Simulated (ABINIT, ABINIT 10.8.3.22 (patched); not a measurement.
**BN (Qingsongite): changed settings of a GW run in ABINIT**

Aim: change inputs of a GW run on BN (Qingsongite) and see what moves.

Method: PBE and many-body steps on it, plane waves, in ABINIT 10.8.3.22 (patched build).

**1. Starting point**

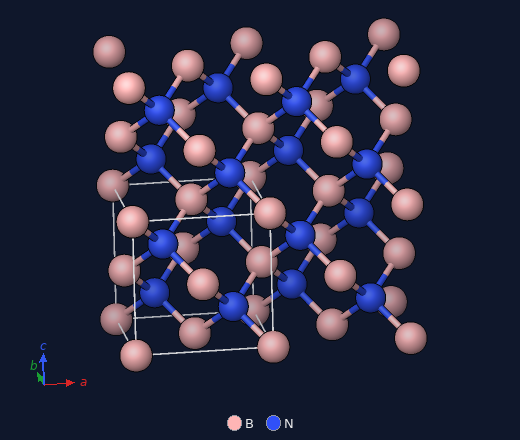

Start, viewed slightly off an axis; boron pink, nitrogen blue. 2×1×2 cells are drawn. This picture shows the conventional cell, with its axes. Bonds to atoms that aren't drawn are left out. Some periodic images of atoms are drawn too.

The cell and positions come from the Crystallography Open Database and are kept as given unless a step says otherwise.

**2. Screening, 6×6×6 mesh, 39 bands, screening to 152.4 eV**

This step: ABINIT 10.8.3.22 (patched build); RPA screening on PBE, plane waves, norm-conserving pseudopotentials.

The RPA dielectric matrix is built and inverted for each q.

Contents of run.abi:

```
acell 3*1.0 Angstrom
rprim 
  -0.000000000000 1.807500000000 1.807500000000
  1.807500000000 0.000000000000 1.807500000000
  1.807500000000 1.807500000000 -0.000000000000
ntypat 2
znucl 5 7
natom 2
typat 1 2
xred 
  0.000000000000 0.000000000000 0.000000000000
  0.250000000000 0.250000000000 0.250000000000
pp_dirpath "pseudos"
pseudos "B.upf, N.upf"
ecut 36
ngkpt 6 6 6
nshiftk 1
shiftk 0 0 0
kptopt 1
chksymbreak 0
istwfk *1
occopt 1
irdwfk 1
optdriver 3
nband 39
ecuteps 5.6
inclvkb 2
awtr 1
symchi 1
indata_prefix "in"
outdata_prefix "out"
tmpdata_prefix "tmp"
```

The run is started by

```sh
$ abinit run.abi > log
```

Output:

```text
.Version 10.8.3.22 of ABINIT. v10.8.2 released Aug 2026.

 Symmetries : space group F-4 3 m (#216); Bravais cF (face-center cubic)
[... echo of the input left out ...]
== DATASET  1 ==================================================================
-   mpi_nproc: 1, omp_nthreads: -1 (-1 if OMP is not activated)

--- !DatasetInfo
iteration_state: {dtset: 1, }
dimensions: {natom: 2, nkpt: 16, mband: 39, nsppol: 1, nspinor: 1, nspden: 1, mpw: 869, }
cutoff_energies: {ecut:  36.0, pawecutdg:  -1.0, }
electrons: {nelect:   8.00000000E+00, charge:   0.00000000E+00, occopt:   1.00000000E+00, tsmear:   1.00000000E-02, }

 SCREENING: Calculation of the susceptibility and dielectric matrices

 Based on a program developped by R.W. Godby, V. Olevano, G. Onida, and L. Reining.
 Incorporated in ABINIT by V. Olevano, G.-M. Rignanese, and M. Torrent.
.Using double precision arithmetic ; gwpc =  8

[... cell and pseudopotentials left out ...]
--------------------------------------------------------------------------------

 ==== K-mesh for the wavefunctions ====
 Number of points in the irreducible wedge :    16
[... list of points left out ...]
 Together with 24 symmetry operations and time-reversal symmetry
 yields   216 points in the full Brillouin Zone.

 ==== Q-mesh for the screening function ====
 Number of points in the irreducible wedge :    16
[... list of points left out ...]
 Together with 24 symmetry operations and time-reversal symmetry
 yields   216 points in the full Brillouin Zone.

 setmesh: FFT mesh size selected  =    18x   18x   18
          total number of points  =         5832

 vcoul_init : cutoff-mode = AUXILIARY_FUNCTION
 q-points for optical limit:   1
     1)      0.000010    0.000020    0.000030

- screening: taking advantage of time-reversal symmetry
- Maximum band index for partially occupied states nbvw = 4
- Remaining bands to be divided among processors   nbcw = 35
- Number of bands treated by each node ~35

 Number of electrons calculated from density =    8.0000; Expected =    8.0000
 average of density, n =  0.100376
 r_s =    1.3348
 omega_plasma =   30.5612 [eV]

 calculating chi0 at frequencies [eV] :
  1    0.000000E+00    0.000000E+00
  2    0.000000E+00    3.056116E+01

--------------------------------------------------------------------------------
  q-point number  1        q = ( 0.000000, 0.000000, 0.000000) [r.l.u.]
--------------------------------------------------------------------------------
[... chi0 elements left out ...]
 For q-point:  0.000010 0.000020 0.000030
  dielectric constant =   4.3966
  dielectric constant without local fields =   4.7415

  Average fulfillment of the sum rule on Im[epsilon] for q-point    1 :     75.07  [%]
[... wings left out ...]
  q-point number  2        q = ( 0.166667, 0.000000, 0.000000) [r.l.u.]
--------------------------------------------------------------------------------
[... chi0 elements left out ...]
  Average fulfillment of the sum rule on Im[epsilon] for q-point    2 :     92.29  [%]

 [... 14 further q-points ...]
```

Wall time 29 s (1 MPI rank of Arm Neoverse N1, shared host); peak memory 0.12 GiB.

This step gave:

- ε∞ with local fields, on this mesh, along the program's q direction: 4.397
- the same without local fields: 4.742
- plasma frequency: 30.56 eV
- plane waves in the screening matrix: 59

Local fields lower ε∞ by 7 %. On a Γ-centred mesh this coarse the value itself is usually too large, while a short band sum pulls it down.

**3. Base**

The self-energy is evaluated for the states that the input lists, and the levels follow from it, in one-shot runs by the linearised quasiparticle equation.

This step: G0W0 on PBE, plane waves, norm-conserving pseudopotentials.

Changes to run.abi since step 2:

```diff
@@ -23,8 +23,17 @@
 irdwfk 1
-optdriver 3
+optdriver 4
 nband 39
+gwcalctyp 0
+ecutsigx 36
+symsigma 1
+nkptgw 2
+kptgw 
+  0.0000000000 0.0000000000 0.0000000000
+  0.5000000000 0.5000000000 0.0000000000
+bdgw 
+  2 7
+  3 6
 ecuteps 5.6
-inclvkb 2
-awtr 1
-symchi 1
+irdscr 1
+ppmodel 1
 indata_prefix "in"
```

The run is started by

```sh
$ abinit run.abi > log
```

Output:

```text
.Version 10.8.3.22 of ABINIT. v10.8.2 released Aug 2026.

 Symmetries : space group F-4 3 m (#216); Bravais cF (face-center cubic)
[... echo of the input left out ...]
== DATASET  1 ==================================================================
-   mpi_nproc: 1, omp_nthreads: -1 (-1 if OMP is not activated)

--- !DatasetInfo
iteration_state: {dtset: 1, }
dimensions: {natom: 2, nkpt: 16, mband: 39, nsppol: 1, nspinor: 1, nspden: 1, mpw: 869, }
cutoff_energies: {ecut:  36.0, pawecutdg:  -1.0, }
electrons: {nelect:   8.00000000E+00, charge:   0.00000000E+00, occopt:   1.00000000E+00, tsmear:   1.00000000E-02, }

 SIGMA: Calculation of the GW corrections

 Based on a program developped by R.W. Godby, V. Olevano, G. Onida, and L. Reining.
 Incorporated in ABINIT by V. Olevano, G.-M. Rignanese, and M. Torrent.
.Using double precision arithmetic ; gwpc =  8

[... cell and pseudopotentials left out ...]
--------------------------------------------------------------------------------

 ==== K-mesh for the wavefunctions ====
 Number of points in the irreducible wedge :    16
[... list of points left out ...]
 Together with 24 symmetry operations and time-reversal symmetry
 yields   216 points in the full Brillouin Zone.

 ==== Q-mesh for screening function ====
 Number of points in the irreducible wedge :    16
[... list of points left out ...]
 Together with 24 symmetry operations and time-reversal symmetry
 yields   216 points in the full Brillouin Zone.

 vcoul_init : cutoff-mode = AUXILIARY_FUNCTION
 q-points for optical limit:   1
     1)      0.000010    0.000020    0.000030
 setmesh: FFT mesh size selected  =    25x   25x   25
          total number of points  =        15625

 Number of electrons calculated from density =    8.0000; Expected =    8.0000
 average of density, n =  0.100376
 r_s =    1.3348
 omega_plasma =   30.5612 [eV]

 === KS Band Gaps ===
  >>>> For spin  1
   Minimum direct gap =   8.8782 [eV], located at k-point      :   0.0000  0.0000  0.0000
   Fundamental gap    =   4.5349 [eV], Top of valence bands at :   0.0000  0.0000  0.0000
                                       Bottom of conduction at :   0.5000  0.5000  0.0000
 SIGMA fundamental parameters:
 PLASMON POLE MODEL  1
 number of plane-waves for SigmaX                  869
 number of plane-waves for SigmaC and W             59
 number of plane-waves for wavefunctions           869
 number of bands                                    39
 number of independent spin polarizations            1
 number of spinorial components                      1
 number of k-points in IBZ                          16
 number of q-points in IBZ                          16
 number of symmetry operations                      24
 number of k-points in BZ                          216
 number of q-points in BZ                          216
 number of frequencies for dSigma/dE                 9
 frequency step for dSigma/dE [eV]                0.25
 number of omega for Sigma on real axis              0
 max omega for Sigma on real axis  [eV]           0.00
 zcut for avoiding poles [eV]                     0.10

 EPSILON^-1 parameters (SCR file):
 dimension of the eps^-1 matrix on file             59
 dimension of the eps^-1 matrix used                59
 number of plane-waves for wavefunctions           869
 number of bands                                    39
 number of q-points in IBZ                          16
 number of frequencies                               2
 number of real frequencies                          1
 number of imag frequencies                          1

 matrix elements of self-energy operator (all in [eV])

 Perturbative Calculation

--- !SelfEnergy_ee
iteration_state: {dtset: 1, }
kpoint     : [   0.000,    0.000,    0.000, ]
spin       : 1
KS_gap     :    8.878
QP_gap     :   10.862
Delta_QP_KS:    1.984
data: !SigmaeeData |
     Band     E0 <VxcDFT>   SigX SigC(E0)      Z dSigC/dE  Sig(E)    E-E0       E
        2   8.220 -18.521 -22.105   2.840   0.829  -0.206 -19.138  -0.618   7.603
        3   8.220 -18.521 -22.105   2.840   0.829  -0.206 -19.138  -0.618   7.603
        4   8.220 -18.521 -22.105   2.840   0.829  -0.206 -19.138  -0.618   7.603
        5  17.099 -13.778  -7.120  -5.037   0.843  -0.186 -12.411   1.366  18.465
        6  17.099 -13.778  -7.120  -5.037   0.843  -0.186 -12.411   1.366  18.465
        7  17.099 -13.778  -7.120  -5.037   0.843  -0.186 -12.411   1.366  18.465

--- !SelfEnergy_ee
iteration_state: {dtset: 1, }
kpoint     : [   0.500,    0.500,    0.000, ]
spin       : 1
KS_gap     :    9.442
QP_gap     :   11.348
Delta_QP_KS:    1.906
data: !SigmaeeData |
     Band     E0 <VxcDFT>   SigX SigC(E0)      Z dSigC/dE  Sig(E)    E-E0       E
        3   3.313 -16.496 -21.664   3.760   0.819  -0.221 -17.649  -1.153   2.160
        4   3.313 -16.496 -21.664   3.760   0.819  -0.221 -17.649  -1.153   2.160
        5  12.755 -12.569  -7.356  -4.332   0.855  -0.170 -11.816   0.753  13.508
        6  17.562 -12.695  -6.758  -4.893   0.851  -0.175 -11.807   0.888  18.450

== END DATASET(S) ==============================================================
================================================================================

 -outvars: echo values of variables after computation  --------
           etotal      0.0000000000E+00
            nband          39
             nkpt          16
          spgroup         216
 [... the other variables as echoed above ...]

 Calculation completed.
```

Wall time 6 s (1 MPI rank); peak memory 0.12 GiB.

This step gave:

```
G0W0 gap on the points computed              : 5.905 eV
starting gap on the mesh                     : 4.535 eV
k of the valence top                         : 0, 0, 0
k of the conduction bottom                   : 0.5, 0.5, 0
Z at the valence top                         : 0.829
Z at the conduction bottom                   : 0.855
least direct G0W0 gap on the computed points : 10.86 eV
```

The gap on the mesh goes from 4.54 eV to 5.90 eV, a correction of +1.37 eV.

**4. Coulomb singularity**

Changes to run.abi since step 3:

```diff
@@ -38,2 +38,3 @@
 ppmodel 1
+gw_icutcoul 3
 indata_prefix "in"
```

The run is started by

```sh
$ abinit run.abi > log
```

Output:

```text
.Version 10.8.3.22 of ABINIT. v10.8.2 released Aug 2026.

 Symmetries : space group F-4 3 m (#216); Bravais cF (face-center cubic)
[... echo of the input left out ...]
== DATASET  1 ==================================================================
-   mpi_nproc: 1, omp_nthreads: -1 (-1 if OMP is not activated)

--- !DatasetInfo
iteration_state: {dtset: 1, }
dimensions: {natom: 2, nkpt: 16, mband: 39, nsppol: 1, nspinor: 1, nspden: 1, mpw: 869, }
cutoff_energies: {ecut:  36.0, pawecutdg:  -1.0, }
electrons: {nelect:   8.00000000E+00, charge:   0.00000000E+00, occopt:   1.00000000E+00, tsmear:   1.00000000E-02, }

 SIGMA: Calculation of the GW corrections

 Based on a program developped by R.W. Godby, V. Olevano, G. Onida, and L. Reining.
 Incorporated in ABINIT by V. Olevano, G.-M. Rignanese, and M. Torrent.
.Using double precision arithmetic ; gwpc =  8

[... cell and pseudopotentials left out ...]
--------------------------------------------------------------------------------

 ==== K-mesh for the wavefunctions ====
 Number of points in the irreducible wedge :    16
[... list of points left out ...]
 Together with 24 symmetry operations and time-reversal symmetry
 yields   216 points in the full Brillouin Zone.

 ==== Q-mesh for screening function ====
 Number of points in the irreducible wedge :    16
[... list of points left out ...]
 Together with 24 symmetry operations and time-reversal symmetry
 yields   216 points in the full Brillouin Zone.

 vcoul_init : cutoff-mode = CRYSTAL
 q-points for optical limit:   1
     1)      0.000010    0.000020    0.000030
 setmesh: FFT mesh size selected  =    25x   25x   25
          total number of points  =        15625

 Number of electrons calculated from density =    8.0000; Expected =    8.0000
[...]
number of omega for Sigma on real axis              0
 max omega for Sigma on real axis  [eV]           0.00
 zcut for avoiding poles [eV]                     0.10

 EPSILON^-1 parameters (SCR file):
 dimension of the eps^-1 matrix on file             59
 dimension of the eps^-1 matrix used                59
 number of plane-waves for wavefunctions           869
 number of bands                                    39
 number of q-points in IBZ                          16
 number of frequencies                               2
 number of real frequencies                          1
 number of imag frequencies                          1

 matrix elements of self-energy operator (all in [eV])

 Perturbative Calculation

--- !SelfEnergy_ee
iteration_state: {dtset: 1, }
kpoint     : [   0.000,    0.000,    0.000, ]
spin       : 1
KS_gap     :    8.878
QP_gap     :   10.780
Delta_QP_KS:    1.902
data: !SigmaeeData |
     Band     E0 <VxcDFT>   SigX SigC(E0)      Z dSigC/dE  Sig(E)    E-E0       E
        2   8.220 -18.521 -21.600   2.645   0.834  -0.199 -18.883  -0.363   7.858
        3   8.220 -18.521 -21.600   2.645   0.834  -0.199 -18.883  -0.363   7.858
        4   8.220 -18.521 -21.600   2.645   0.834  -0.199 -18.883  -0.363   7.858
[...]
--- !SelfEnergy_ee
iteration_state: {dtset: 1, }
kpoint     : [   0.500,    0.500,    0.000, ]
spin       : 1
KS_gap     :    9.442
QP_gap     :   11.271
Delta_QP_KS:    1.828
data: !SigmaeeData |
     Band     E0 <VxcDFT>   SigX SigC(E0)      Z dSigC/dE  Sig(E)    E-E0       E
[...]
5  12.755 -12.569  -7.356  -4.137   0.860  -0.163 -11.644   0.924  13.680
        6  17.562 -12.695  -6.758  -4.698   0.856  -0.168 -11.635   1.060  18.622

== END DATASET(S) ==============================================================
================================================================================

 -outvars: echo values of variables after computation  --------
           etotal      0.0000000000E+00
            nband          39
             nkpt          16
          spgroup         216
 [... the other variables as echoed above ...]

 Calculation completed.
```

Run time: 5.7 s. Hardware: 1 MPI rank; peak memory 0.12 GiB.

Numbers from this step:

```yaml
g0w0_gap_on_the_points_computed: 5.822 eV
starting_gap_on_the_mesh: 4.535 eV
k_of_the_valence_top: 0, 0, 0
k_of_the_conduction_bottom: 0.5, 0.5, 0
z_at_the_valence_top: 0.834
z_at_the_conduction_bottom: 0.86
least_direct_g0w0_gap_on_the_computed_points: 10.78 eV
```

Against G0W0 in ABINIT (6×6×6 mesh, 39 bands, screening to 152.4 eV, Godby-Needs plasmon pole), the gap moves by −0.083 eV.

**5. Side by side**

Times are wall times on 1 MPI rank of Arm Neoverse N1, shared host, good to a factor of about two. A run's time includes the screening step that it read.

| run | mesh | bands | screening cutoff (eV) | DFT gap (eV) | gap on the mesh (eV) | direct (eV) | ε∞ used | time |
| --- | --- | --- | --- | --- | --- | --- | --- | --- |
| base | 6×6×6 | 39 | 152.4 | 4.535 | 5.905 | 10.862 | 4.40 | 35 s |
| Coulomb singularity | 6×6×6 | 39 | 152.4 | 4.535 | 5.822 | 10.780 | 4.40 | 35 s |

**6. Summary of results**

```
base                : 5.905 eV
Coulomb singularity : 5.822 eV
known limits        : not at the basis limit; coarse k mesh
```

In words: Coulomb singularity: −0.083 eV against base (keys changed: gw_icutcoul). Bands and cutoff are finite, so the gap is not at the basis limit. The miss can reach some tenths of an eV and take either sign; the mesh is an error of its own. In the G0W0 runs levels were corrected at 2 k points alone, so a gap called «on the mesh» is the least over those, and an edge elsewhere would be missed. The 6×6×6 mesh is coarse for this cell, which bears on the long-range parts of exchange and screening.

[Paths, hosts, dates, memory and timing lines, banners, echoed tables and standing remarks are left out of the program output.]

[Logs are printed without paths, hosts, clocks, repeated set-up lines and the standing remarks that a program may print on its own settings, such as how far it seeks lower states.]

[Runs of the session that timed out or met a known fault of the program may be left out.]

[Hosts, paths, dates, database ids (printed as entryN), source tags and the programs' standing remarks are cut or masked in the printed files.]

[G0W0 gaps are taken among the corrected bands and points alone; a level outside them can change the order at an edge.]

[Where the unnamed code stands beside ABINIT at settings called matched, ABINIT's density can come from a denser mesh and the files from another edition; pairs whose starting gaps differed by over 0.03 eV were left out, so agreement reads better than it is.]
